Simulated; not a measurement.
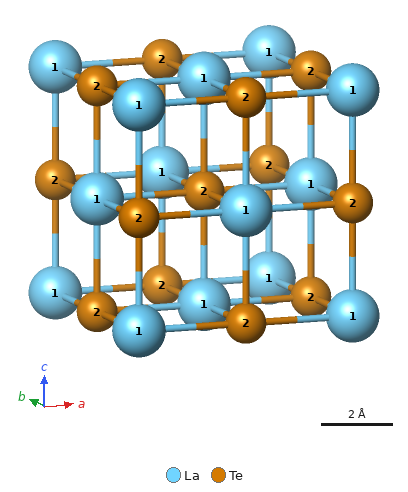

Fig. 1: The structure (ball-and-stick view of the cell 4 times as large as that of the calculation, set on its symmetry axes, seen slightly off an axis; atoms are numbered from 1 in the order of the input). An atom can appear more than once, as a periodic image. Near neighbours in the periodic cell (some may lie outside the picture): La has 6 Te at 3.25 Å; Te has 6 La at 3.25 Å.

Run report: LaTe, single-point calculation

System: LaTe (2 atoms in the cell).
Method: DFT, r2SCAN, PAW with the program's default frozen-core files, scalar-relativistic; levels and slopes on a fine mesh, independent-particle optical spectra, no spin polarisation.

The structure derives from an entry of the Crystallography Open Database. It belongs to a series of runs on one base structure; here: PAW files in place of LAPW. Figures and captions count atoms from 1; the log counts them from 0 in places.

### The program's output
```
Engine: dft, x86_64-unknown-linux-gnu
Pseudopotentials: kind: paw
Pseudopotential: La, paw, valence charge 11, recommended cutoff 500 eV (meta_gga), La.paw
Pseudopotential: Te, paw, valence charge 16, recommended cutoff 500 eV (meta_gga), Te.paw
Functional definition: r2SCAN
  parameter k0 = 0.174
  parameter k1 = 0.065
  parameter a1 = 4.9479
  exchange = r2scan_x(k0 = k0, k1 = k1, a1 = a1)
  correlation = r2scan_c
Crystal: 2 atoms, lattice volume = 68.566 Å³
Basis set: ecut = 500 eV, 1807 PW (Γ), exchange–correlation on 144×144×144 points (64 copies of the dense FFT grid, shifted against one another)
Bands: 18, of which v1, the nominal top of the filled ones, is band 14 counted from 1 (13 counted from 0)
Symmetry: 48 space group operations
Space group: Fm-3m (ITA 225), of the structure as read, at distance tolerance 4.1e-5 Å
k-points: 47 of 1000
Non-local potential: La, projectors of the file, l = 0: 3, l = 1: 2, l = 2: 2, l = 3: 3
Non-local potential: Te, projectors of the file, l = 0: 2, l = 1: 2, l = 2: 2, l = 3: 2
PAW form: soft (Blöchl's): semilocal exchange-correlation on the pseudo side does not see the compensation charge
PAW frozen core: La, regenerated for the run's functional (the file was generated under x = pbe(κ = 0.804, μ = 0.2195149727645171), c = pbe(β = 0.06672455060314922))
PAW frozen core: Te, regenerated for the run's functional (the file was generated under x = pbe(κ = 0.804, μ = 0.2195149727645171), c = pbe(β = 0.06672455060314922))
PAW one-centre angular grid: La, 974 points (default); XC on 160 Gauss nodes
PAW one-centre angular grid: Te, 590 points (default); XC on 160 Gauss nodes
Initial density: superposition of atomic densities (neutral atoms: chi_scale 0, normalization atom), corrected by the library's trained network
Initial wavefunctions: pseudopotential atomic-orbital guess
Functional: x = r2scan, c = r2scan; τ floored in thin density (d = 2e-4 eV/Å³)
SCF iter   1: F=—  HF=-13263.167746 eV  |F-HF|=—  |Δ(HF+E_count)|=         —  Δρ=8.65e-3  dr2=7.25e-2  dr2_τ=3.24e-3  ethr=1.77e-3  ⟨swp⟩=5.6  Hψ=8638  notcnv=0
automatic band count: the SCF goes on with 22 bands, as 18 were too few: the levels above may hold too much charge
preconditioner: auto → Kerker (q_TF=auto, 2.336 Å⁻¹)  [metal: Δε(μ)=0.023 eV  Ē_g=7.352 eV  σ=0.100 eV  W_gap=0.06  n_scr=14 (ndim 8)  ℏωp=13.5 eV  f_vac=0.000  D(μ)=1.35/eV (n_scr^D=8)]
SCF iter   2: F=—  HF=-13263.198401 eV  |F-HF|=—  |Δ(HF+E_count)|=   3.07e-2  Δρ=4.08e-3  dr2=1.93e-2  dr2_τ=7.65e-4  ethr=2.68e-4  ⟨swp⟩=2.0  Hψ=2160  notcnv=0
SCF iter   3: F=—  HF=-13263.193497 eV  |F-HF|=—  |Δ(HF+E_count)|=   4.90e-3  Δρ=8.23e-4  dr2=6.12e-4  dr2_τ=3.71e-5  ethr=7.16e-5  ⟨swp⟩=2.3  Hψ=1860  notcnv=0
SCF iter   4: F=—  HF=-13263.193655 eV  |F-HF|=—  |Δ(HF+E_count)|=   1.57e-4  Δρ=3.00e-4  dr2=9.80e-5  dr2_τ=1.90e-6  ethr=2.27e-6  ⟨swp⟩=2.0  Hψ=1823  notcnv=0
SCF iter   5: F=—  HF=-13263.193654 eV  |F-HF|=—  |Δ(HF+E_count)|=   6.37e-7  Δρ=1.12e-4  dr2=1.34e-5  dr2_τ=1.38e-7  ethr=3.63e-7  ⟨swp⟩=2.1  Hψ=1642  notcnv=0
SCF iter   6: F=—  HF=-13263.193660 eV  |F-HF|=—  |Δ(HF+E_count)|=   5.85e-6  Δρ=2.08e-5  dr2=3.23e-7  dr2_τ=1.23e-8  ethr=4.96e-8  ⟨swp⟩=2.0  Hψ=1428  notcnv=0
SCF iter   7: F=—  HF=-13263.193659 eV  |F-HF|=—  |Δ(HF+E_count)|=   1.12e-6  Δρ=6.13e-6  dr2=4.62e-8  dr2_τ=4.81e-10  ethr=1.20e-9  ⟨swp⟩=2.7  Hψ=1765  notcnv=0
SCF iter   8: F=—  HF=-13263.193659 eV  |F-HF|=—  |Δ(HF+E_count)|=   1.99e-8  Δρ=2.96e-6  dr2=8.59e-9  dr2_τ=5.07e-11  ethr=1.71e-10  ⟨swp⟩=2.1  Hψ=1293  notcnv=0
SCF iter   9: F=—  HF=-13263.193659 eV  |F-HF|=—  |Δ(HF+E_count)|=  6.28e-10  Δρ=6.93e-7  dr2=4.55e-10  dr2_τ=5.18e-12  ethr=3.18e-11  ⟨swp⟩=2.1  Hψ=1421  notcnv=0
SCF iter  10: F=—  HF=-13263.193659 eV  |F-HF|=—  |Δ(HF+E_count)|=  6.18e-11  Δρ=1.26e-7  dr2=1.06e-11  dr2_τ=3.20e-13  ethr=1.68e-12  ⟨swp⟩=2.0  Hψ=1510  notcnv=0
SCF iter  11: F=-13263.193659 eV  HF=-13263.193659 eV  |F-HF|=1.82e-12  |Δ(HF+E_count)|=    0.00e0  Δρ=2.86e-8  dr2=5.64e-13  dr2_τ=6.90e-15  ethr=1.00e-12  ⟨swp⟩=5.6  Hψ=3882  notcnv=0
SCF 1 converged in 11 iterations: F = -13263.193659 eV  dr2 = 5.64e-13
  greatest PAW one-centre occupation: 0.997 electrons in one spin orbital (limit 2), on the Te atom at site 1 (counted from 0), in its partial waves of l = 2
```

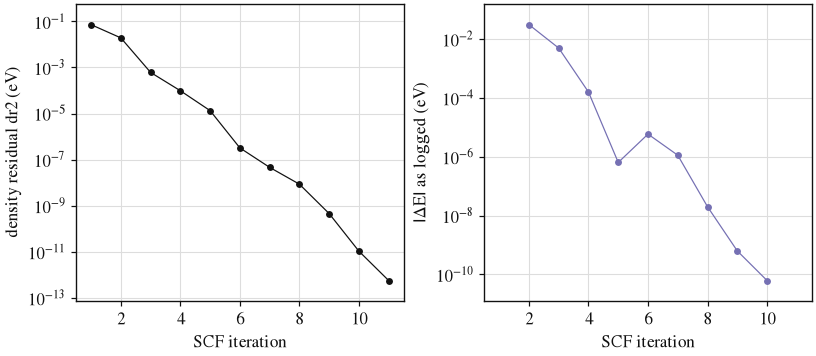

Fig. 2: Convergence of the self-consistent field: density residual dr2 and size of the energy change against the SCF iteration. The residual falls at every step.

```
NSCF: frozen V_eff on 145 k-points
Optics k sum: 0 of 145 k-points
Optics k sum: 8 of 145 k-points
Optics k sum: 15 of 145 k-points
Optics k sum: 22 of 145 k-points
Optics k sum: 29 of 145 k-points
Optics k sum: 37 of 145 k-points
Optics k sum: 44 of 145 k-points
Optics k sum: 51 of 145 k-points
Optics k sum: 58 of 145 k-points
Optics k sum: 66 of 145 k-points
Optics k sum: 73 of 145 k-points
Optics k sum: 80 of 145 k-points
Optics k sum: 87 of 145 k-points
Optics k sum: 95 of 145 k-points
Optics k sum: 102 of 145 k-points
Optics k sum: 109 of 145 k-points
Optics k sum: 116 of 145 k-points
Optics k sum: 124 of 145 k-points
Optics k sum: 131 of 145 k-points
Optics k sum: 138 of 145 k-points
Optics k sum: 145 of 145 k-points
Optics k sum: 0 of 145 k-points
Optics k sum: 8 of 145 k-points
Optics k sum: 15 of 145 k-points
Optics k sum: 22 of 145 k-points
Optics k sum: 29 of 145 k-points
Optics k sum: 37 of 145 k-points
Optics k sum: 44 of 145 k-points
Optics k sum: 51 of 145 k-points
Optics k sum: 58 of 145 k-points
Optics k sum: 66 of 145 k-points
Optics k sum: 73 of 145 k-points
Optics k sum: 80 of 145 k-points
Optics k sum: 87 of 145 k-points
Optics k sum: 95 of 145 k-points
Optics k sum: 102 of 145 k-points
Optics k sum: 109 of 145 k-points
Optics k sum: 116 of 145 k-points
Optics k sum: 124 of 145 k-points
Optics k sum: 131 of 145 k-points
Optics k sum: 138 of 145 k-points
Optics k sum: 145 of 145 k-points
Optics k sum: 0 of 145 k-points
Optics k sum: 8 of 145 k-points
Optics k sum: 15 of 145 k-points
Optics k sum: 22 of 145 k-points
Optics k sum: 29 of 145 k-points
Optics k sum: 37 of 145 k-points
Optics k sum: 44 of 145 k-points
Optics k sum: 51 of 145 k-points
Optics k sum: 58 of 145 k-points
Optics k sum: 66 of 145 k-points
Optics k sum: 73 of 145 k-points
Optics k sum: 80 of 145 k-points
Optics k sum: 87 of 145 k-points
Optics k sum: 95 of 145 k-points
Optics k sum: 102 of 145 k-points
Optics k sum: 109 of 145 k-points
Optics k sum: 116 of 145 k-points
Optics k sum: 124 of 145 k-points
Optics k sum: 131 of 145 k-points
Optics k sum: 138 of 145 k-points
Optics k sum: 145 of 145 k-points
NSCF: frozen V_eff on 145 k-points
output.optics: what the bands over the 60 summed would add to eps1, eps2 and the energy-loss function is held between a lower and an upper bound (5 Lanczos steps). eps1, eps2 and their loss function (loss_summed_bands) are given on every row as the summed bands alone make them. Along an axis, on a row where the two bounds hold the loss function to about 1 % of the greater of itself and 0.5 % of |1/eps|, its cell (loss_completed) is given, with the completed eps1 and eps2 that it is formed of (a cell that is left empty reads nan in the table and null in the record). The two bounds hold it so along every axis on all 100 rows up to 20.000 eV. The run works to bound the rows up to 20.000 eV and no higher ones: a peak of the loss function over that energy may be left empty with no warning. To have the run work for it, set output.optics.bands.spectra_wanted_up_to to a higher energy. perfect_screening_sum, loss_f_sum_n_eff and, beside carriers, perfect_screening_limit are those of loss_summed_bands: over the bounded function the two sums would run over rows that are not all bounded, and lack what the bands left out lay past the top of the energy grid. Bounded is said of the bands left out alone, which are those that the basis at basis.ecutwfc holds: it says nothing of that cutoff, of the k-point mesh, of what the sum inside its cells errs by (eps2_relative_error), of the factors of all_electron_strengths, nor of how far the SCF is converged. The bands left out are taken at the k-points, and what their mean over the points' cells stands off that by is in neither bound: the run's estimate of it, which the test of a row counts in, is 0.01 % of |eps| at the most among the values given; where the mean stood off by over 0.5 % the points' spread read 0.1 to 3 times that
SCF converged after 11 iterations
Free energy (F): -13263.193659 eV
Harris-Foulkes:  -13263.193659 eV  (|F-HF|=1.82e-12)
Internal energy: -13263.146883 eV  (E = F + TS)
E sigma→0 (E₀):  -13263.170271 eV
Entropy (-TS):   -0.046776 eV (-23.388 meV/atom)
Fermi energy:    11.399845 eV
--- Per-component energies (eV) ---
  E_band       = -306.158378
  E_kinetic    = 372.231226
  E_local      = -1664.492405  (includes V_loc(G=0)·N_el)
  E_nonlocal   = -214.683373
  E_hartree    = 957.428327
  E_xc         = -247.742801
  E_vxc        = -272.018474  (∫ρ·V_xc dr)
  E_paw        = -10125.739651  (= ΣΔE_a)
  E_vpaw       = -456.681326  (= ΣTr[D̂ρ^β])
  E_aug_tail   = -0.000039  (compensation charges beyond the density's cutoff)
  E_vtau       = 14.629373  (kinetic-family band-sum trace: ∫τ·v_τ [+ j·A + Jᵃ·Aᵃ] dr)
  E_ewald      = -2340.501535
  E_core_change = 0.353368  (= ΣΔE_core)
  E_smearing   = -0.046776  (= −TS)
  E_closure    = 0.000000  (closes the sum)
  Σ components = -13263.193659   (vs F -13263.193659, Δ=0.00e0)
--- Forces (eV/Å), atoms counted from 1 ---
  atom   1  La    -0.00000000     0.00000000     0.00000000
  atom   2  Te     0.00000000    -0.00000000    -0.00000000
  max |Σ_I F_I| component: 4.17e-29 eV/Å
--- Stress (GPa, compression-positive) ---
        0.003073      -0.000000      -0.000000
       -0.000000       0.003073      -0.000000
        0.000000       0.000000       0.003073
  P = ⅓ Tr σ = 0.0031 GPa (0.031 kbar)
--- Band table (eV; the first three rows and the last of 47) ---
  k-point 0: bands = ["-27.1140", "-27.1140", "-27.0893", "-27.0893", "-27.0893", "-23.4901", "-6.7231", "-6.7231", "-6.7231", "-1.5578", "8.6802", "8.6802", "8.6802", "11.3668", "11.3668", "11.3668", "11.9993", "11.9993", "12.5166", "12.9530", "12.9530", "12.9530"]
  k-point 1: bands = ["-27.1140", "-27.1140", "-27.0892", "-27.0892", "-27.0892", "-23.4881", "-6.7693", "-6.7239", "-6.7239", "-1.4608", "8.2665", "8.4453", "8.4453", "11.4013", "11.4932", "11.4932", "12.2518", "12.2518", "12.6079", "12.9543", "12.9656", "12.9656"]
  k-point 2: bands = ["-27.1141", "-27.1141", "-27.0892", "-27.0891", "-27.0891", "-23.4829", "-6.8850", "-6.7260", "-6.7260", "-1.2055", "7.4279", "7.9698", "7.9698", "11.4911", "11.8148", "11.8148", "12.6160", "12.6160", "12.7595", "12.9577", "13.0109", "13.0109"]
  k-point 46: bands = ["-27.1167", "-27.1139", "-27.0891", "-27.0887", "-27.0882", "-23.4584", "-6.9300", "-6.8819", "-6.8668", "-0.9703", "7.1112", "7.4007", "7.6134", "11.3501", "12.2717", "12.7479", "12.7711", "12.7881", "12.8797", "12.9006", "13.2900", "13.6244"]
--- Fermi surface from the table of eigenstates, both spin states counted (twice the sheets' area in a run without spin) ---
  How far the three rows differ hints at the mesh's error and does not bound it.
  reading                E - E_F (eV)   area (Å⁻²)  resistivity times mean free path along x, y, z (Ω·m²), under one mean free path over the surface
  by tetrahedra                0.0042       21.631  1.4133e-15  1.4133e-15  1.4133e-15
  by the states' slopes        0.0028       20.049  1.5248e-15  1.5248e-15  1.5248e-15
  on every second point        0.0002       21.629  1.4134e-15  1.4134e-15  1.4134e-15
```

The run was set up as follows.

### The input
```yaml
crystal:
  lattice:
    - [0.0, 3.2485760046, 3.2485760046]
    - [3.2485760046, 0.0, 3.2485760046]
    - [3.2485760046, 3.2485760046, 0.0]
  atoms:
    - { symbol: La, position: [0.0, 0.0, 0.0] }
    - { symbol: Te, position: [0.5, 0.5, 0.5] }
kpoints:
  mp_grid: { grid: [10, 10, 10] }
scf:
  occupations: { method: fermi_dirac, width: 0.1 }
hamiltonian:
  xc: r2scan
  pseudopotentials: { kind: paw }
output:
  forces: true
  stress: true
  eigenvalues: true
  eigenstates:
    nscf_kmesh: { grid: [16, 16, 16] }
    de_dk: true
    e_range: [-14, 14]
  optics:
    e_range: [0, 20]
    de: 0.2
    sigma: 0.25
    bands: { spectra_wanted_up_to: 20 }
    nscf_kmesh: { grid: [16, 16, 16] }
    drude_damping: 0.1
checkpoint:
  write: ck
  write_wavefunctions: false
```

Command:
```bash
dft run input.yaml --threads 1 --pin off --max-ram 3072MiB --backend cpu --events-out ev --progress --plain --runs-dir out
```

### Summary

- outcome: converged
- space group (tolerance 0.01 Å): Fm-3m (225)
- electrons treated: 27
- free energy: −13263.1937 eV
- Fermi energy: 11.400 eV
- pressure: 0.00 GPa
- largest force (length of the vector): under 0.001 eV/Å
- hardware: 1 thread of Intel Xeon (Granite Rapids), 64 GiB of memory available, shared host
- wall time: 2.7 min
- peak memory: 2 GiB

The program warns: the optical spectrum is taken on partly filled bands.
